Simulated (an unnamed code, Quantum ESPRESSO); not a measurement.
# ZrAl3 (Pm-3m): zone-centre phonons

Aim: the zone-centre modes of ZrAl3 (Pm-3m).

Program: Quantum ESPRESSO 7.5. Level of theory: DFT LDA, scalar-relativistic, plane waves, GBRV ultrasoft pseudopotentials. Results are calculated unless marked as measured.

## 1. The starting structure

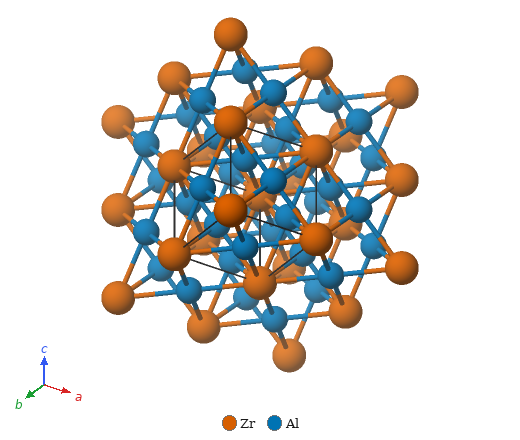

The cell as given, from a free direction (zirconium orange, aluminium blue). 2×2×2 cells are drawn. Some periodic images of atoms are drawn too.

## 2. A first look

Before anything dear is run, a loose run with smearing shows whether this is a metal and how far the cell is from rest.

Input file probe.in:

```
&control
   calculation = 'scf'
   prefix = 'x'
   outdir = './tmp'
   pseudo_dir = './pseudo'
   tprnfor = .true.
   tstress = .true.
   verbosity = 'high'
/
&system
   ibrav = 1
   celldm(1) = 7.71378609
   nat = 4
   ntyp = 2
   ecutwfc = 40.0
   ecutrho = 240.0
   occupations = 'smearing'
   smearing = 'gaussian'
   degauss = 0.01
/
&electrons
   conv_thr = 1.0d-07
   mixing_beta = 0.7
   electron_maxstep = 100
/
ATOMIC_SPECIES
 Zr     91.2240  Zr.upf
 Al     26.9815  Al.upf
ATOMIC_POSITIONS crystal
 Zr     0.000000000   0.000000000   0.000000000
 Al     0.000000000   0.500000000   0.500000000
 Al     0.500000000   0.000000000   0.500000000
 Al     0.500000000   0.500000000   0.000000000
K_POINTS automatic
 4 4 4 0 0 0
```

Started as:

```sh
$ OMP_NUM_THREADS=1 mpirun -n 4 pw.x -nk 4 -in probe.in > probe.out
```

The log of the run:

```text
[banners, grids, parts of the stress and lines that vanish by symmetry left out]
Program PWSCF v.7.5
     bravais-lattice index     =            1
     lattice parameter (alat)  =       7.7138  a.u.
[...]
kinetic-energy cutoff     =      40.0000  Ry
     charge density cutoff     =     240.0000  Ry
     scf convergence threshold =      1.0E-07
[...]
Exchange-correlation= SLA  PZ   NOGX NOGC
                           (   1   1   0   0   0   0   0)
[...]
48 Sym. Ops., with inversion, found
[...]
(     0          1          0      )
                  (     0          0          1      )
[...]
(  0.0000000  1.0000000  0.0000000 )
                  (  0.0000000  0.0000000  1.0000000 )
[...]
(     0         -1          0      )
                  (     0          0          1      )
[...]
(     1          0          0      )
[...]
( -1.0000000  0.0000000  0.0000000 )
                  (  0.0000000  1.0000000  0.0000000 )
[...]
number of k points=    10  Gaussian smearing, width (Ry)=  0.0100
[...]
End of self-consistent calculation
[...]
the Fermi energy is    10.8820 ev
!    total energy              =    -119.37723978 Ry
[...]
convergence has been achieved in   7 iterations
[...]
atom    1 type  1   force =     0.00000000    0.00000000    0.00000000
     atom    2 type  2   force =     0.00000000    0.00000000    0.00000000
     atom    3 type  2   force =     0.00000000    0.00000000    0.00000000
     atom    4 type  2   force =     0.00000000    0.00000000    0.00000000
[...]
Total force =     0.000000     Total SCF correction =     0.000000
[...]
total   stress  (Ry/bohr**3)                   (kbar)     P=      -32.46
[...]
XML data file, charge density, pseudopotentials, collected wavefunctions

   JOB DONE.
```

It took 2 s on 4 MPI ranks of Arm Neoverse V2, shared host; 7.8 s of CPU time.

Numbers from this step:

| Property | Result |
| --- | --- |
| volume per atom | 17.00 Å³ |
| pressure | -3.246 GPa |
| gap on the k-mesh | 0 eV |

No gap opens on this mesh, so smearing is kept; the start stands at -3.2 GPa.

## 3. Relaxing the cell and atoms

The harmonic expansion starts where the forces on the atoms vanish, and stress shifts the frequencies, so cell and atoms are relaxed with tight thresholds.

Input file relax.in:

```
&control
   calculation = 'vc-relax'
   prefix = 'x'
   outdir = './tmp'
   pseudo_dir = './pseudo'
   tprnfor = .true.
   tstress = .true.
   forc_conv_thr = 2.0d-05
   etot_conv_thr = 1.0d-07
   nstep = 40
/
&system
   ibrav = 1
   celldm(1) = 7.71378609
   nat = 4
   ntyp = 2
   ecutwfc = 40.0
   ecutrho = 240.0
   occupations = 'smearing'
   smearing = 'mv'
   degauss = 0.02
/
&electrons
   conv_thr = 1.0d-11
   mixing_beta = 0.7
   electron_maxstep = 100
/
&ions
/
&cell
   press_conv_thr = 0.1
/
ATOMIC_SPECIES
 Zr     91.2240  Zr.upf
 Al     26.9815  Al.upf
ATOMIC_POSITIONS crystal
 Zr     0.000000000   0.000000000   0.000000000
 Al     0.000000000   0.500000000   0.500000000
 Al     0.500000000   0.000000000   0.500000000
 Al     0.500000000   0.500000000   0.000000000
K_POINTS automatic
 8 8 8 0 0 0
```

Started as:

```sh
$ OMP_NUM_THREADS=1 mpirun -n 4 pw.x -nk 4 -in relax.in > relax.out
```

The log of the run:

```text
[banners, grids, parts of the stress and lines that vanish by symmetry left out]
[banner, memory and clock lines left out]
Program PWSCF v.7.5

[...]
kinetic-energy cutoff     =      40.0000  Ry
     charge density cutoff     =     240.0000  Ry
     scf convergence threshold =      1.0E-11
[...]
energy convergence thresh.=      1.0E-07
     force convergence thresh. =      2.0E-05
     press convergence thresh. =      1.0E-01
     Exchange-correlation= SLA  PZ   NOGX NOGC
                           (   1   1   0   0   0   0   0)
[...]
48 Sym. Ops., with inversion, found
[...]
number of k points=    35  Marzari-Vanderbilt smearing, width (Ry)=  0.0200
[...]
End of self-consistent calculation
[...]
the Fermi energy is    10.6768 ev
!    total energy              =    -119.37292702 Ry
[...]
convergence has been achieved in  12 iterations
[...]
atom    1 type  1   force =     0.00000000    0.00000000    0.00000000
     atom    2 type  2   force =     0.00000000    0.00000000    0.00000000
     atom    3 type  2   force =     0.00000000    0.00000000    0.00000000
     atom    4 type  2   force =     0.00000000    0.00000000    0.00000000
     Total force =     0.000000     Total SCF correction =     0.000000
[...]
total   stress  (Ry/bohr**3)                   (kbar)     P=      -35.17
[...]
number of bfgs steps    =   0
[...]
CELL_PARAMETERS (alat=  7.71378609)
[...]
ATOMIC_POSITIONS (crystal)
Zr               0.0000000000        0.0000000000        0.0000000000
Al               0.0000000000        0.5000000000        0.5000000000
Al               0.5000000000        0.0000000000        0.5000000000
Al               0.5000000000        0.5000000000        0.0000000000
[...]
New effective cutoffs (rho, wfc):  242.40   40.48
[...]
End of self-consistent calculation
[...]
the Fermi energy is    10.9071 ev
!    total energy              =    -119.37436863 Ry
[...]
convergence has been achieved in   9 iterations
[...]
atom    1 type  1   force =     0.00000000    0.00000000    0.00000000
     atom    2 type  2   force =     0.00000000    0.00000000    0.00000000
     atom    3 type  2   force =     0.00000000    0.00000000    0.00000000
     atom    4 type  2   force =     0.00000000    0.00000000    0.00000000
     Total force =     0.000000     Total SCF correction =     0.000000
[...]
total   stress  (Ry/bohr**3)                   (kbar)     P=      -16.65
[...]
number of bfgs steps    =   1
[...]
CELL_PARAMETERS (alat=  7.71378609)
[...]
ATOMIC_POSITIONS (crystal)
[...]
New effective cutoffs (rho, wfc):  244.99   40.91
[...]
End of self-consistent calculation
[...]
the Fermi energy is    11.1131 ev
!    total energy              =    -119.37475458 Ry
[...]
convergence has been achieved in  11 iterations
[...]
atom    1 type  1   force =     0.00000000    0.00000000    0.00000000
     atom    2 type  2   force =     0.00000000    0.00000000    0.00000000
     atom    3 type  2   force =     0.00000000    0.00000000    0.00000000
     atom    4 type  2   force =     0.00000000    0.00000000    0.00000000
     Total force =     0.000000     Total SCF correction =     0.000000
[...]
total   stress  (Ry/bohr**3)                   (kbar)     P=        0.93
[...]
number of bfgs steps    =   2
[...]
CELL_PARAMETERS (alat=  7.71378609)
[...]
ATOMIC_POSITIONS (crystal)
[...]
New effective cutoffs (rho, wfc):  244.85   40.89
[...]
End of self-consistent calculation
[...]
the Fermi energy is    11.1022 ev
!    total energy              =    -119.37475572 Ry
[...]
convergence has been achieved in   8 iterations
[...]
atom    1 type  1   force =     0.00000000    0.00000000    0.00000000
     atom    2 type  2   force =     0.00000000    0.00000000    0.00000000
     atom    3 type  2   force =     0.00000000    0.00000000    0.00000000
     atom    4 type  2   force =     0.00000000    0.00000000    0.00000000
     Total force =     0.000000     Total SCF correction =     0.000000
[...]
total   stress  (Ry/bohr**3)                   (kbar)     P=       -0.02
[...]
number of bfgs steps    =   3
[...]
small trust_radius: resetting bfgs history
[...]
CELL_PARAMETERS (alat=  7.71378609)
[...]
ATOMIC_POSITIONS (crystal)
[...]
New effective cutoffs (rho, wfc):  244.85   40.89
[...]
End of self-consistent calculation
[...]
the Fermi energy is    11.1024 ev
!    total energy              =    -119.37475572 Ry
[...]
convergence has been achieved in   4 iterations
[...]
atom    1 type  1   force =     0.00000000    0.00000000    0.00000000
     atom    2 type  2   force =     0.00000000    0.00000000    0.00000000
     atom    3 type  2   force =     0.00000000    0.00000000    0.00000000
     atom    4 type  2   force =     0.00000000    0.00000000    0.00000000
     Total force =     0.000000     Total SCF correction =     0.000000
[...]
total   stress  (Ry/bohr**3)                   (kbar)     P=       -0.01
[...]
bfgs converged in   5 scf cycles and   4 bfgs steps
[...]
End of BFGS Geometry Optimization
     Final enthalpy           =    -119.3747557226 Ry
     File ./tmp/x.bfgs deleted, as requested
[...]
CELL_PARAMETERS (alat=  7.71378609)
[...]
ATOMIC_POSITIONS (crystal)
[...]
Al               0.5000000000        0.0000000000        0.5000000000
Al               0.5000000000        0.5000000000        0.0000000000
[...]
Final scf calculation at the relaxed structure.
[...]
kinetic-energy cutoff     =      40.0000  Ry
     charge density cutoff     =     240.0000  Ry
     scf convergence threshold =      1.0E-13
[...]
press convergence thresh. =      1.0E-01
     Exchange-correlation= SLA  PZ   NOGX NOGC
                           (   1   1   0   0   0   0   0)
[...]
48 Sym. Ops., with inversion, found
[...]
number of k points=    35  Marzari-Vanderbilt smearing, width (Ry)=  0.0200
[...]
End of self-consistent calculation
[...]
the Fermi energy is    11.1024 ev
!    total energy              =    -119.37475029 Ry
[...]
convergence has been achieved in  12 iterations
[...]
atom    1 type  1   force =     0.00000000    0.00000000    0.00000000
     atom    2 type  2   force =     0.00000000    0.00000000    0.00000000
     atom    3 type  2   force =     0.00000000    0.00000000    0.00000000
     atom    4 type  2   force =     0.00000000    0.00000000    0.00000000
     Total force =     0.000000     Total SCF correction =     0.000000
[...]
total   stress  (Ry/bohr**3)                   (kbar)     P=       -0.01
[...]
XML data file, charge density, pseudopotentials, collected wavefunctions
```

The job ended after 19 s (4 MPI ranks).

Relaxation path:

| step | energy less that of the first step (eV) | largest force (eV/Å) | pressure (GPa) | volume (Å³) |
| --- | --- | --- | --- | --- |
| 1 | 0.0000 | 0.0000 | -3.52 | 68.02 |
| 2 | -0.0196 | 0.0000 | -1.66 | 66.80 |
| 3 | -0.0249 | 0.0000 | 0.09 | 65.75 |
| 4 | -0.0249 | 0.0000 | 0.00 | 65.80 |
| 5 | -0.0249 | 0.0000 | 0.00 | 65.80 |
| 6 | -0.0248 | 0.0000 | 0.00 | 65.80 |

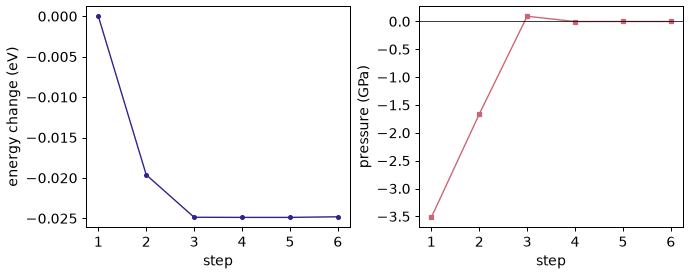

Energy and pressure along the relaxation.

| conventional cell, symmetrised | before | after | change |
| --- | --- | --- | --- |
| a (Å) | 4.082 | 4.037 | -1.1 % |
| b (Å) | 4.082 | 4.037 | -1.1 % |
| c (Å) | 4.082 | 4.037 | -1.1 % |
| volume (Å³/atom) | 17.00 | 16.45 | -3.3 % |

Final coordinates:

```xyz
4
Lattice="4.0372 0.0000 0.0000 0.0000 4.0372 0.0000 0.0000 0.0000 4.0372" Properties=species:S:1:pos:R:3 pbc="T T T"
Zr    0.0000    0.0000    0.0000
Al    0.0000    2.0186    2.0186
Al    2.0186    0.0000    2.0186
Al    2.0186    2.0186    0.0000
```

The last row of the table of steps is pw.x's closing run on a basis chosen anew for the final cell, so its energy can jump.

This step gave:

```yaml
volume_per_atom: 16.45 Å³
pressure: -0.001 GPa
```

The volume changes by -3.3 % from the cell with which this run began.

## 4. Self-consistent run for the response

The response is built on this ground state, so it is converged far tighter than an energy would need. Smearing stays on, as the first look found no gap above 0.3 eV.

Input file scf.in:

```
&control
   calculation = 'scf'
   prefix = 'x'
   outdir = './tmp'
   pseudo_dir = './pseudo'
   tprnfor = .true.
   tstress = .true.
/
&system
   ibrav = 1
   celldm(1) = 7.62923016
   nat = 4
   ntyp = 2
   ecutwfc = 40.0
   ecutrho = 240.0
   occupations = 'smearing'
   smearing = 'mv'
   degauss = 0.02
/
&electrons
   conv_thr = 1.0d-12
   mixing_beta = 0.7
   electron_maxstep = 100
/
ATOMIC_SPECIES
 Zr     91.2240  Zr.upf
 Al     26.9815  Al.upf
ATOMIC_POSITIONS crystal
 Zr     0.000000000   0.000000000   0.000000000
 Al     0.000000000   0.500000000   0.500000000
 Al     0.500000000   0.000000000   0.500000000
 Al     0.500000000   0.500000000   0.000000000
K_POINTS automatic
 8 8 8 0 0 0
```

Started as:

```sh
$ OMP_NUM_THREADS=1 mpirun -n 4 pw.x -nk 4 -in scf.in > scf.out
```

The log of the run:

```text
[banners, grids, parts of the stress and lines that vanish by symmetry left out]
[banner, memory and clock lines left out]
Program PWSCF v.7.5

[...]
kinetic-energy cutoff     =      40.0000  Ry
     charge density cutoff     =     240.0000  Ry
     scf convergence threshold =      1.0E-12
[...]
Exchange-correlation= SLA  PZ   NOGX NOGC
                           (   1   1   0   0   0   0   0)
[...]
48 Sym. Ops., with inversion, found
[...]
number of k points=    35  Marzari-Vanderbilt smearing, width (Ry)=  0.0200
[...]
End of self-consistent calculation
[...]
the Fermi energy is    11.1024 ev
!    total energy              =    -119.37475029 Ry
[...]
convergence has been achieved in  12 iterations
[...]
atom    1 type  1   force =     0.00000000    0.00000000    0.00000000
     atom    2 type  2   force =     0.00000000    0.00000000    0.00000000
     atom    3 type  2   force =     0.00000000    0.00000000    0.00000000
     atom    4 type  2   force =     0.00000000    0.00000000    0.00000000
     Total force =     0.000000     Total SCF correction =     0.000000
[...]
total   stress  (Ry/bohr**3)                   (kbar)     P=       -0.01
[...]
XML data file, charge density, pseudopotentials, collected wavefunctions
```

Wall time 4.7 s (4 MPI ranks).

The cell stands at -0.001 GPa, close enough for phonons.

[end of part 1 of 3]

[Host names and launcher messages were left out of these logs when they were recorded.]

[Logs are printed without paths, hosts, clocks, repeated set-up lines and the standing remarks that a program may print on its own settings, such as how far it seeks lower states.]

[Hosts, paths, dates, database ids (printed as entryN), source tags and the programs' standing remarks are cut or masked in the printed files.]
